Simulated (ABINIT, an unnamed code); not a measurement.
**Converging GW for CaGaSiH (P3m1) in ABINIT**

What does each rung of G0W0 on CaGaSiH (P3m1) cost, and what does it buy?

Calculated with ABINIT 10.8.3; LDA and many-body steps on it, plane waves.

**1. The starting structure**

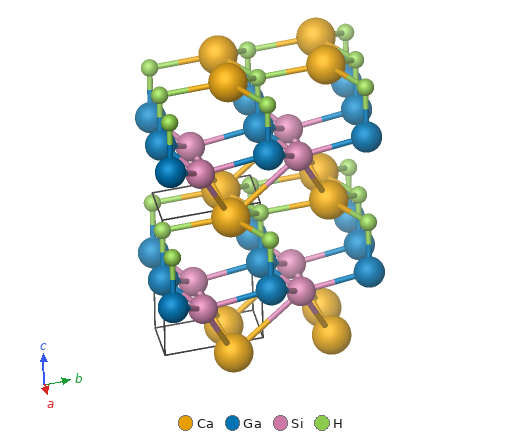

The starting structure, seen slightly off an axis (calcium orange, gallium blue, silicon pink, hydrogen green). 2×2×2 cells are drawn. Some periodic images of atoms are drawn too.

The cell and positions come from the Crystallography Open Database and are kept as given unless a step says otherwise.

**2. Empty states on the mesh, 3×3×2 mesh, 142 bands**

This step: ABINIT 10.8.3; DFT, LDA, plane waves, norm-conserving pseudopotentials.

The sums over transitions need many empty states on a uniform mesh; this step solves for them.

Input file run.abi:

```
acell 3*1.0 Angstrom
rprim 
  4.091099999987 0.000000000003 0.000000000000
  -2.045549999996 3.542996529410 0.000000000000
  0.000000000000 0.000000000000 4.762800000000
ntypat 4
znucl 20 31 14 1
natom 4
typat 1 2 3 4
xred 
  0.333333333333 0.666666666667 0.000000000000
  -0.000000000000 0.000000000000 0.556800000000
  0.666666666667 0.333333333333 0.433700000000
  -0.000000000000 0.000000000000 0.925000000000
pp_dirpath "pseudos"
pseudos "Ca.upf, Ga.upf, Si.upf, H.upf"
ecut 45
ngkpt 3 3 2
nshiftk 1
shiftk 0 0 0
kptopt 1
chksymbreak 0
iscf -2
irdden 1
istwfk *1
nband 142
nbdbuf 12
tolwfr 1e-09
nstep 60
prtvol 0
indata_prefix "in"
outdata_prefix "out"
tmpdata_prefix "tmp"
```

The run is started by

```sh
$ OMP_NUM_THREADS=1 mpirun -n 4 abinit run.abi > log
```

Numbers of over 12 decimals in the logs are rounded to 6 here.

Log:

```text
.Version 10.8.3 of ABINIT. v10.8.2 released Aug 2026.

 Symmetries : space group P3 m 1 (#156); Bravais hP (primitive hexag.)
[... echo of the input left out ...]
== DATASET  1 ==================================================================
-   mpi_nproc: 4, omp_nthreads: 1 (-1 if OMP is not activated)

--- !DatasetInfo
iteration_state: {dtset: 1, }
dimensions: {natom: 4, nkpt: 6, mband: 142, nsppol: 1, nspinor: 1, nspden: 1, mpw: 6732, }
cutoff_energies: {ecut:  45.0, pawecutdg:  -1.0, }
[...]
2.57838    2.60019    2.62537    2.65468    2.65468    2.67650    2.72143    2.73529
   2.73529    2.83155    2.84406    2.84406    2.87955    2.92582    2.92582    2.95875
   2.95875    2.97932    2.98620    2.98621    3.01512    3.03747
 prteigrs : prtvol=0 or 1, do not print more k-points.

== END DATASET(S) ==============================================================
================================================================================

 -outvars: echo values of variables after computation  --------
            nband         142
             nkpt           6
          spgroup         156
 [... the other variables as echoed above ...]

 Calculation completed.
```

The job ended after 71 s (4 MPI ranks of Arm Neoverse V1, shared host; peak memory 0.4 GiB).

Numbers from this step:

- gap: 0.3078 eV
- k of the valence top: 0, 0, 0.5
- k of the conduction bottom: 0.3333, 0.3333, 0
- least direct gap: 1.210 eV
- k points computed: 6
- lowest point of the top converged band, above the valence top: 68.0701 eV

On this mesh the gap is 0.308 eV.

The density comes from a self-consistent run that is not shown.

**3. Screening, 3×3×2 mesh, 32 bands, screening to 62.6 eV**

The RPA dielectric matrix is built and inverted for each q.

This step: RPA screening on LDA, plane waves, norm-conserving pseudopotentials.

Edit run.abi of step 2 so:

```diff
@@ -22,10 +22,11 @@
 chksymbreak 0
-iscf -2
-irdden 1
 istwfk *1
-nband 142
-nbdbuf 12
-tolwfr 1e-09
-nstep 60
-prtvol 0
+occopt 1
+irdwfk 1
+optdriver 3
+nband 32
+ecuteps 2.3
+inclvkb 2
+awtr 1
+symchi 1
 indata_prefix "in"
```

Log:

```text
.Version 10.8.3 of ABINIT. v10.8.2 released Aug 2026.

 Symmetries : space group P3 m 1 (#156); Bravais hP (primitive hexag.)
[... echo of the input left out ...]
== DATASET  1 ==================================================================
-   mpi_nproc: 4, omp_nthreads: 1 (-1 if OMP is not activated)

--- !DatasetInfo
iteration_state: {dtset: 1, }
dimensions: {natom: 4, nkpt: 6, mband: 32, nsppol: 1, nspinor: 1, nspden: 1, mpw: 6732, }
cutoff_energies: {ecut:  45.0, pawecutdg:  -1.0, }
electrons: {nelect:   3.60000000E+01, charge:   0.00000000E+00, occopt:   1.00000000E+00, tsmear:   1.00000000E-02, }

 SCREENING: Calculation of the susceptibility and dielectric matrices

 Based on a program developped by R.W. Godby, V. Olevano, G. Onida, and L. Reining.
 Incorporated in ABINIT by V. Olevano, G.-M. Rignanese, and M. Torrent.
.Using double precision arithmetic ; gwpc =  8

[... cell and pseudopotentials left out ...]
--------------------------------------------------------------------------------

 ==== K-mesh for the wavefunctions ====
 Number of points in the irreducible wedge :     6
[... list of points left out ...]
 Together with  6 symmetry operations and time-reversal symmetry
 yields    18 points in the full Brillouin Zone.

 ==== Q-mesh for the screening function ====
 Number of points in the irreducible wedge :     6
[... list of points left out ...]
 Together with  6 symmetry operations and time-reversal symmetry
 yields    18 points in the full Brillouin Zone.

 setmesh: FFT mesh size selected  =    25x   25x   36
          total number of points  =        22500

 vcoul_init : cutoff-mode = AUXILIARY_FUNCTION
 q-points for optical limit:   1
     1)      0.000010    0.000020    0.000030

- screening: taking advantage of time-reversal symmetry
- Maximum band index for partially occupied states nbvw = 18
- Remaining bands to be divided among processors   nbcw = 14
- Number of bands treated by each node ~3

 Number of electrons calculated from density =   36.0000; Expected =   36.0000
 average of density, n =  0.077274
 r_s =    1.4564
 omega_plasma =   26.8146 [eV]

 calculating chi0 at frequencies [eV] :
  1    0.000000E+00    0.000000E+00
  2    0.000000E+00    2.681464E+01

--------------------------------------------------------------------------------
  q-point number  1        q = ( 0.000000, 0.000000, 0.000000) [r.l.u.]
--------------------------------------------------------------------------------
[... chi0 elements left out ...]
 For q-point:  0.000010 0.000020 0.000030
  dielectric constant =  35.4198
  dielectric constant without local fields =  39.6543

  Average fulfillment of the sum rule on Im[epsilon] for q-point    1 :     17.55  [%]
[... wings left out ...]
  q-point number  2        q = ( 0.333333, 0.000000, 0.000000) [r.l.u.]
--------------------------------------------------------------------------------
[... chi0 elements left out ...]
  Average fulfillment of the sum rule on Im[epsilon] for q-point    2 :     28.67  [%]

 [... 4 further q-points ...]
```

Run time: 7 s. Hardware: 4 MPI ranks; peak memory 0.61 GiB; 28 s of CPU time.

This step gave:

* ε∞ with local fields, on this mesh, along the program's q direction: 35.42
* the same without local fields: 39.65
* plasma frequency: 26.81 eV
* plane waves in the screening matrix: 85

Local fields lower ε∞ by 11 %. On a Γ-centred mesh this coarse the value itself is usually too large, while a short band sum pulls it down.

**4. 32 bands, 62.6 eV**

The self-energy is evaluated for the states that the input lists, and the levels follow from it, in one-shot runs by the linearised quasiparticle equation.

This step: G0W0 on LDA, plane waves, norm-conserving pseudopotentials.

Edit run.abi of step 3 so:

```diff
@@ -25,8 +25,19 @@
 irdwfk 1
-optdriver 3
+optdriver 4
 nband 32
+gwcalctyp 0
+ecutsigx 45
+symsigma 1
+nkptgw 3
+kptgw 
+  0.0000000000 0.0000000000 0.5000000000
+  0.3333333333 0.3333333333 0.0000000000
+  0.0000000000 0.0000000000 0.0000000000
+bdgw 
+  16 21
+  17 20
+  17 21
 ecuteps 2.3
-inclvkb 2
-awtr 1
-symchi 1
+irdscr 1
+ppmodel 1
 indata_prefix "in"
```

Log:

```text
.Version 10.8.3 of ABINIT. v10.8.2 released Aug 2026.

 Symmetries : space group P3 m 1 (#156); Bravais hP (primitive hexag.)
[... echo of the input left out ...]
== DATASET  1 ==================================================================
-   mpi_nproc: 4, omp_nthreads: 1 (-1 if OMP is not activated)

--- !DatasetInfo
iteration_state: {dtset: 1, }
dimensions: {natom: 4, nkpt: 6, mband: 32, nsppol: 1, nspinor: 1, nspden: 1, mpw: 6732, }
cutoff_energies: {ecut:  45.0, pawecutdg:  -1.0, }
electrons: {nelect:   3.60000000E+01, charge:   0.00000000E+00, occopt:   1.00000000E+00, tsmear:   1.00000000E-02, }

 SIGMA: Calculation of the GW corrections

 Based on a program developped by R.W. Godby, V. Olevano, G. Onida, and L. Reining.
 Incorporated in ABINIT by V. Olevano, G.-M. Rignanese, and M. Torrent.
.Using double precision arithmetic ; gwpc =  8

[... cell and pseudopotentials left out ...]
--------------------------------------------------------------------------------

 ==== K-mesh for the wavefunctions ====
 Number of points in the irreducible wedge :     6
[... list of points left out ...]
 Together with  6 symmetry operations and time-reversal symmetry
 yields    18 points in the full Brillouin Zone.

 ==== Q-mesh for screening function ====
 Number of points in the irreducible wedge :     6
[... list of points left out ...]
 Together with  6 symmetry operations and time-reversal symmetry
 yields    18 points in the full Brillouin Zone.

 vcoul_init : cutoff-mode = AUXILIARY_FUNCTION
 q-points for optical limit:   1
     1)      0.000010    0.000020    0.000030
 setmesh: FFT mesh size selected  =    45x   45x   60
          total number of points  =       121500

 Number of electrons calculated from density =   36.0000; Expected =   36.0000
 average of density, n =  0.077274
 r_s =    1.4564
 omega_plasma =   26.8146 [eV]

 === KS Band Gaps ===
  >>>> For spin  1
   Minimum direct gap =   1.2101 [eV], located at k-point      :   0.0000  0.0000  0.5000
   Fundamental gap    =   0.3078 [eV], Top of valence bands at :   0.0000  0.0000  0.5000
                                       Bottom of conduction at :   0.3333  0.3333  0.0000
 SIGMA fundamental parameters:
 PLASMON POLE MODEL  1
 number of plane-waves for SigmaX                 6717
 number of plane-waves for SigmaC and W             85
 number of plane-waves for wavefunctions          6717
 number of bands                                    32
 number of independent spin polarizations            1
 number of spinorial components                      1
 number of k-points in IBZ                           6
 number of q-points in IBZ                           6
 number of symmetry operations                       6
 number of k-points in BZ                           18
 number of q-points in BZ                           18
 number of frequencies for dSigma/dE                 9
 frequency step for dSigma/dE [eV]                0.25
 number of omega for Sigma on real axis              0
 max omega for Sigma on real axis  [eV]           0.00
 zcut for avoiding poles [eV]                     0.10

 EPSILON^-1 parameters (SCR file):
 dimension of the eps^-1 matrix on file             85
 dimension of the eps^-1 matrix used                85
 number of plane-waves for wavefunctions          6717
 number of bands                                    32
 number of q-points in IBZ                           6
 number of frequencies                               2
 number of real frequencies                          1
 number of imag frequencies                          1

 matrix elements of self-energy operator (all in [eV])

 Perturbative Calculation

--- !SelfEnergy_ee
iteration_state: {dtset: 1, }
kpoint     : [   0.000,    0.000,    0.500, ]
spin       : 1
KS_gap     :    1.210
QP_gap     :    2.192
Delta_QP_KS:    0.982
data: !SigmaeeData |
     Band     E0 <VxcDFT>   SigX SigC(E0)      Z dSigC/dE  Sig(E)    E-E0       E
       16   5.770 -11.950 -13.342   2.380   0.791  -0.264 -11.169   0.782   6.552
       17   5.770 -11.950 -13.342   2.380   0.791  -0.264 -11.169   0.782   6.552
       18   6.122 -11.190 -12.229   1.881   0.785  -0.275 -10.529   0.661   6.783
       19   7.332 -12.465  -7.466  -2.918   0.790  -0.266 -10.822   1.643   8.975
       20   7.379 -12.147  -6.988  -3.023   0.793  -0.261 -10.452   1.695   9.074
       21   7.379 -12.147  -6.988  -3.023   0.793  -0.261 -10.452   1.695   9.074

--- !SelfEnergy_ee
iteration_state: {dtset: 1, }
kpoint     : [   0.333,    0.333,    0.000, ]
spin       : 1
KS_gap     :    1.331
QP_gap     :    2.013
Delta_QP_KS:    0.682
data: !SigmaeeData |
     Band     E0 <VxcDFT>   SigX SigC(E0)      Z dSigC/dE  Sig(E)    E-E0       E
[...]
--- !SelfEnergy_ee
iteration_state: {dtset: 1, }
kpoint     : [   0.000,    0.000,    0.000, ]
spin       : 1
KS_gap     :    1.808
QP_gap     :    2.407
Delta_QP_KS:    0.599
data: !SigmaeeData |
     Band     E0 <VxcDFT>   SigX SigC(E0)      Z dSigC/dE  Sig(E)    E-E0       E
[...]
19   7.015 -11.327  -6.741  -2.784   0.793  -0.262  -9.898   1.429   8.444
       20   8.904 -11.262  -6.289  -3.033   0.791  -0.264  -9.727   1.535  10.438
       21   8.904 -11.262  -6.289  -3.033   0.791  -0.264  -9.727   1.535  10.438

== END DATASET(S) ==============================================================
================================================================================

 -outvars: echo values of variables after computation  --------
           etotal      0.0000000000E+00
            nband          32
             nkpt           6
          spgroup         156
 [... the other variables as echoed above ...]

 Calculation completed.
```

The job ended after 5.4 s (4 MPI ranks; peak memory 0.19 GiB).

Numbers from this step:

| Property | Result |
| --- | --- |
| G0W0 gap on the points computed | 1.043 eV |
| starting gap on the mesh | 0.3078 eV |
| k of the valence top | 0, 0, 0.5 |
| k of the conduction bottom | 0.3333, 0.3333, 0 |
| Z at the valence top | 0.785 |
| Z at the conduction bottom | 0.796 |
| least direct G0W0 gap on the computed points | 2.013 eV |

The gap on the mesh goes from 0.31 eV to 1.04 eV, a correction of +0.74 eV.

**5. Screening, 3×3×2 mesh, 63 bands, screening to 114.3 eV**

This step: RPA screening on LDA, plane waves, norm-conserving pseudopotentials.

Edit run.abi of step 4 so:

```diff
@@ -25,19 +25,8 @@
 irdwfk 1
-optdriver 4
-nband 32
-gwcalctyp 0
-ecutsigx 45
-symsigma 1
-nkptgw 3
-kptgw 
-  0.0000000000 0.0000000000 0.5000000000
-  0.3333333333 0.3333333333 0.0000000000
-  0.0000000000 0.0000000000 0.0000000000
-bdgw 
-  16 21
-  17 20
-  17 21
-ecuteps 2.3
-irdscr 1
-ppmodel 1
+optdriver 3
+nband 63
+ecuteps 4.2
+inclvkb 2
+awtr 1
+symchi 1
 indata_prefix "in"
```

Log:

```text
.Version 10.8.3 of ABINIT. v10.8.2 released Aug 2026.

 Symmetries : space group P3 m 1 (#156); Bravais hP (primitive hexag.)
[... echo of the input left out ...]
== DATASET  1 ==================================================================
-   mpi_nproc: 4, omp_nthreads: 1 (-1 if OMP is not activated)

--- !DatasetInfo
iteration_state: {dtset: 1, }
dimensions: {natom: 4, nkpt: 6, mband: 63, nsppol: 1, nspinor: 1, nspden: 1, mpw: 6732, }
cutoff_energies: {ecut:  45.0, pawecutdg:  -1.0, }
electrons: {nelect:   3.60000000E+01, charge:   0.00000000E+00, occopt:   1.00000000E+00, tsmear:   1.00000000E-02, }

 SCREENING: Calculation of the susceptibility and dielectric matrices

 Based on a program developped by R.W. Godby, V. Olevano, G. Onida, and L. Reining.
 Incorporated in ABINIT by V. Olevano, G.-M. Rignanese, and M. Torrent.
.Using double precision arithmetic ; gwpc =  8

[... cell and pseudopotentials left out ...]
--------------------------------------------------------------------------------

 ==== K-mesh for the wavefunctions ====
 Number of points in the irreducible wedge :     6
[... list of points left out ...]
 Together with  6 symmetry operations and time-reversal symmetry
 yields    18 points in the full Brillouin Zone.

 ==== Q-mesh for the screening function ====
 Number of points in the irreducible wedge :     6
[... list of points left out ...]
 Together with  6 symmetry operations and time-reversal symmetry
 yields    18 points in the full Brillouin Zone.

 setmesh: FFT mesh size selected  =    27x   27x   36
          total number of points  =        26244

 vcoul_init : cutoff-mode = AUXILIARY_FUNCTION
 q-points for optical limit:   1
     1)      0.000010    0.000020    0.000030

- screening: taking advantage of time-reversal symmetry
- Maximum band index for partially occupied states nbvw = 18
- Remaining bands to be divided among processors   nbcw = 45
- Number of bands treated by each node ~11

 Number of electrons calculated from density =   36.0000; Expected =   36.0000
 average of density, n =  0.077274
 r_s =    1.4564
 omega_plasma =   26.8146 [eV]

 calculating chi0 at frequencies [eV] :
  1    0.000000E+00    0.000000E+00
  2    0.000000E+00    2.681464E+01

--------------------------------------------------------------------------------
  q-point number  1        q = ( 0.000000, 0.000000, 0.000000) [r.l.u.]
--------------------------------------------------------------------------------
[... chi0 elements left out ...]
 For q-point:  0.000010 0.000020 0.000030
  dielectric constant =  35.7124
  dielectric constant without local fields =  39.6962

  Average fulfillment of the sum rule on Im[epsilon] for q-point    1 :     34.71  [%]
[... wings left out ...]
  q-point number  2        q = ( 0.333333, 0.000000, 0.000000) [r.l.u.]
--------------------------------------------------------------------------------
[... chi0 elements left out ...]
  Average fulfillment of the sum rule on Im[epsilon] for q-point    2 :     40.11  [%]

 [... 4 further q-points ...]
```

The job ended after 14 s (4 MPI ranks; peak memory 0.76 GiB; 58 s of CPU time).

Numbers from this step:

```yaml
eps_infinity_with_local_fields_on_this_mesh_along_the_program_s_q_direction: 35.71
the_same_without_local_fields: 39.70
plasma_frequency: 26.81 eV
plane_waves_in_the_screening_matrix: 201
```

(Continued in part 2 of 2.)

[Paths, hosts, dates, memory and timing lines, banners, echoed tables and standing remarks are left out of the program output.]

[Logs are printed without paths, hosts, clocks, repeated set-up lines and the standing remarks that a program may print on its own settings, such as how far it seeks lower states.]

[Runs of the session that timed out or met a known fault of the program may be left out.]

[Hosts, paths, dates, database ids (printed as entryN), source tags and the programs' standing remarks are cut or masked in the printed files.]

[G0W0 gaps are taken among the corrected bands and points alone; a level outside them can change the order at an edge.]

[Where the unnamed code stands beside ABINIT at settings called matched, ABINIT's density can come from a denser mesh and the files from another edition; pairs whose starting gaps differed by over 0.03 eV were left out, so agreement reads better than it is.]
